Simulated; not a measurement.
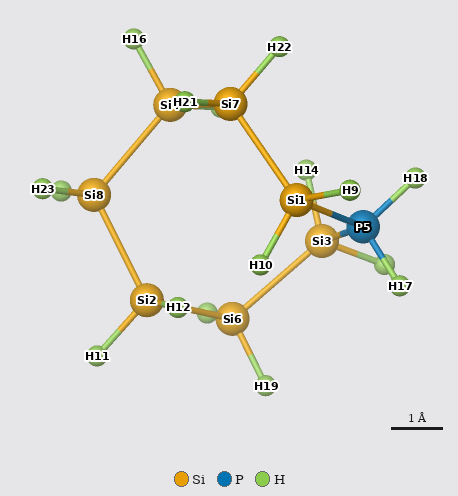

Fig. 1: The input geometry (ball-and-stick view, seen at an oblique angle; atoms are numbered from 1 in the order of the input). Bond lengths as drawn: H–P 1.42 Å, H–Si 1.49 to 1.50 Å, P–Si 2.31 Å and Si–Si 2.35 Å.

## Run report: Si$_{7}$PH$_{16}$ (charge +1), single-point calculation

The run: single-point calculation of Si$_{7}$PH$_{16}$ (Si8H16 hole disc), charge +1. Method and program: RKS RPBE-d3bjatm/STO-3G.

The geometry comes from this level: PBE0-D4/def2-SVP. Figures and captions count atoms from 1; the log counts them from 0 in places.

Log
```
Functional definition: RPBE
  name "RPBE"
  cite "Hammer, Hansen & Nørskov, Phys. Rev. B 59, 7413 (1999) doi:10.1103/PhysRevB.59.7413"
  cite "Perdew, Burke & Ernzerhof, Phys. Rev. Lett. 77, 3865 (1996) doi:10.1103/PhysRevLett.77.3865"
  parameter kappa = 0.804
  parameter beta = 0.06672455060314922
  exchange = rpbe_x(kappa = kappa, mu = beta*pi^2/3)
  correlation = pbe_c(beta = beta)
these checks for a lower state are left out or cut short: starts
1949 factors; integrals over basis functions are off by at most 1.2e-8 eV
mean field evaluation 1: about -63938.5012 eV, gradient 3.3e1 eV
mean field evaluation 2: about -63937.8901 eV, gradient 3.4e1 eV
mean field evaluation 4: about -63942.2714 eV, gradient 1.0e0 eV
mean field evaluation 8: about -63941.9192 eV, gradient 4.2e-2 eV
mean field evaluation 16: about -63941.9192 eV, gradient 1.4e-6 eV
mean field -63941.91919597 eV, -2349.8221890623 hartree, gradient 1.8e-8 eV, S^2 0.000000; 0 other end points of the search recorded, 0 dependent functions left out
the calculation of the forces begins
reference -63941.91920000 eV, -2349.8221892106 hartree; 64, 64 occupied and 24, 24 virtual orbitals, 1949 factors
Total energy: -63947.20590810 eV, -2350.0164721495 hartree
Atom 0 at    -1.503857     1.596956    -1.258739 Å, force     0.159921     0.103247     0.691462 eV/Å
Atom 1 at     1.551863    -1.453806    -1.294921 Å, force    -0.043491    -0.031199     0.755780 eV/Å
Atom 2 at    -1.493840    -1.606883     1.259022 Å, force     0.158961    -0.101260    -0.693044 eV/Å
Atom 3 at     1.542344     1.463964     1.295155 Å, force    -0.041385     0.029228    -0.755466 eV/Å
Atom 4 at    -2.586728    -0.006019     0.003110 Å, force     0.891756     0.000321    -0.002703 eV/Å
Atom 5 at     0.078612    -2.782945    -0.036145 Å, force    -0.039748     0.708252     0.040911 eV/Å
Atom 6 at     0.066527     2.783515     0.029409 Å, force    -0.039651    -0.709547    -0.036486 eV/Å
Atom 7 at     2.850305     0.006510     0.003275 Å, force    -0.866646    -0.000049    -0.002936 eV/Å
Atom 8 at    -2.676124     2.405302    -1.703089 Å, force     0.545212    -0.439368     0.124103 eV/Å
Atom 9 at    -0.979133     0.770354    -2.379175 Å, force    -0.303681     0.378279     0.477854 eV/Å
Atom 10 at     2.425452    -2.412329    -2.038678 Å, force    -0.505541     0.556075     0.332042 eV/Å
Atom 11 at     0.725906    -0.686280    -2.278278 Å, force     0.470384    -0.458645     0.507451 eV/Å
Atom 12 at    -2.661405    -2.421679     1.703994 Å, force     0.543101     0.442310    -0.124203 eV/Å
Atom 13 at    -0.969927    -0.781029     2.380372 Å, force    -0.303338    -0.377773    -0.478146 eV/Å
Atom 14 at     0.716949     0.695534     2.278314 Å, force     0.470004     0.459133    -0.507663 eV/Å
Atom 15 at     2.410018     2.427933     2.038830 Å, force    -0.502751    -0.559038    -0.332166 eV/Å
Atom 16 at    -3.482025    -0.684239    -0.860113 Å, force     0.029527     0.132381     0.175826 eV/Å
Atom 17 at    -3.480478     0.669529     0.870011 Å, force     0.029408    -0.131910    -0.175432 eV/Å
Atom 18 at    -0.750580    -3.661964    -0.916008 Å, force     0.454734     0.401506     0.516885 eV/Å
Atom 19 at     0.796067    -3.604587     0.985178 Å, force    -0.406588     0.361030    -0.585818 eV/Å
Atom 20 at     0.781839     3.601370    -0.996408 Å, force    -0.405131    -0.358959     0.587315 eV/Å
Atom 21 at    -0.764468     3.665220     0.904793 Å, force     0.455303    -0.402482    -0.514437 eV/Å
Atom 22 at     3.702064     0.818226    -0.916954 Å, force    -0.375361    -0.461712     0.528130 eV/Å
Atom 23 at     3.700657    -0.802653     0.927034 Å, force    -0.375000     0.460182    -0.529257 eV/Å
Dipole moment:    -1.234828    -0.003056     0.001306 e Å
Checks for a lower state left out: starts
```

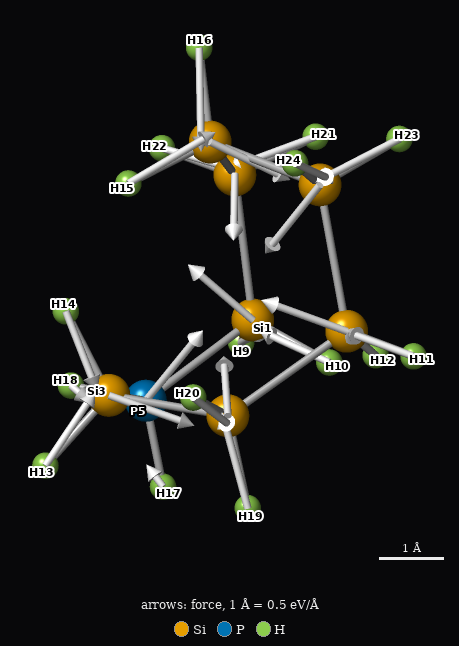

Fig. 2: Forces on the atoms as white arrows (ball-and-stick view, seen at a tilt; atoms are numbered from 1 in the order of the input). The largest act on P5 (0.89 eV/Å); Si8 (0.87 eV/Å); H12, H15 (0.83 eV/Å); H11, H16 (0.82 eV/Å), among others. The geometry is not a stationary point of this energy.

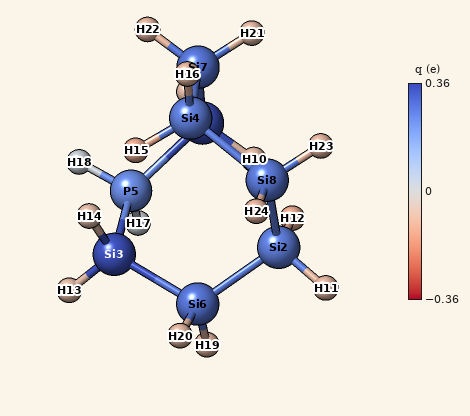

Fig. 3: Mulliken charges, as the colour of each atom (ball-and-stick view, seen at a tilt; atoms are numbered from 1 in the order of the input; Mulliken charges depend strongly on the basis). By element: Si +0.26 to +0.34, P +0.23 and H −0.12 to +0.02 e.

The run was set up as follows.

The input
```yaml
crystal:
  periodic: [false, false, false]
  atoms:
    - {symbol: Si, position_ang: [-1.503857, 1.596956, -1.258739]}
    - {symbol: Si, position_ang: [1.551863, -1.453806, -1.294921]}
    - {symbol: Si, position_ang: [-1.493840, -1.606883, 1.259022]}
    - {symbol: Si, position_ang: [1.542344, 1.463964, 1.295155]}
    - {symbol: P, position_ang: [-2.586728, -0.006019, 0.003110]}
    - {symbol: Si, position_ang: [0.078612, -2.782945, -0.036145]}
    - {symbol: Si, position_ang: [0.066527, 2.783515, 0.029409]}
    - {symbol: Si, position_ang: [2.850305, 0.006510, 0.003275]}
    - {symbol: H, position_ang: [-2.676124, 2.405302, -1.703089]}
    - {symbol: H, position_ang: [-0.979133, 0.770354, -2.379175]}
    - {symbol: H, position_ang: [2.425452, -2.412329, -2.038678]}
    - {symbol: H, position_ang: [0.725906, -0.686280, -2.278278]}
    - {symbol: H, position_ang: [-2.661405, -2.421679, 1.703994]}
    - {symbol: H, position_ang: [-0.969927, -0.781029, 2.380372]}
    - {symbol: H, position_ang: [0.716949, 0.695534, 2.278314]}
    - {symbol: H, position_ang: [2.410018, 2.427933, 2.038830]}
    - {symbol: H, position_ang: [-3.482025, -0.684239, -0.860113]}
    - {symbol: H, position_ang: [-3.480478, 0.669529, 0.870011]}
    - {symbol: H, position_ang: [-0.750580, -3.661964, -0.916008]}
    - {symbol: H, position_ang: [0.796067, -3.604587, 0.985178]}
    - {symbol: H, position_ang: [0.781839, 3.601370, -0.996408]}
    - {symbol: H, position_ang: [-0.764468, 3.665220, 0.904793]}
    - {symbol: H, position_ang: [3.702064, 0.818226, -0.916954]}
    - {symbol: H, position_ang: [3.700657, -0.802653, 0.927034]}
basis:
  gaussian: {orbitals: STO-3G, nuclear_model: gaussian}
total_charge: 1
hamiltonian: {xc: {name: RPBE}, dispersion: d3bjatm}
accuracy: high
scf: {omitted_lower_state_checks: [starts]}
output: {forces: true}
```

Run as:
```bash
dft run in.yaml --threads 4 --pin off --events-out ev --progress --plain --max-ram 6963MiB
```

Key numbers

| quantity | value |
| --- | --- |
| outcome | converged |
| total energy | −63947.2059 eV |
| mean-field energy | −63941.9192 eV |
| dispersion energy | −5.2867 eV |
| SCF solution under orbital rotations | stable |
| largest force (length of the vector) | 0.892 eV/Å |
| hardware | 4 threads of AMD EPYC 7571, 15 GiB of memory available, shared host |
| wall time | 17 s (CPU time 65 s) |
| peak memory | 0.72 GiB |
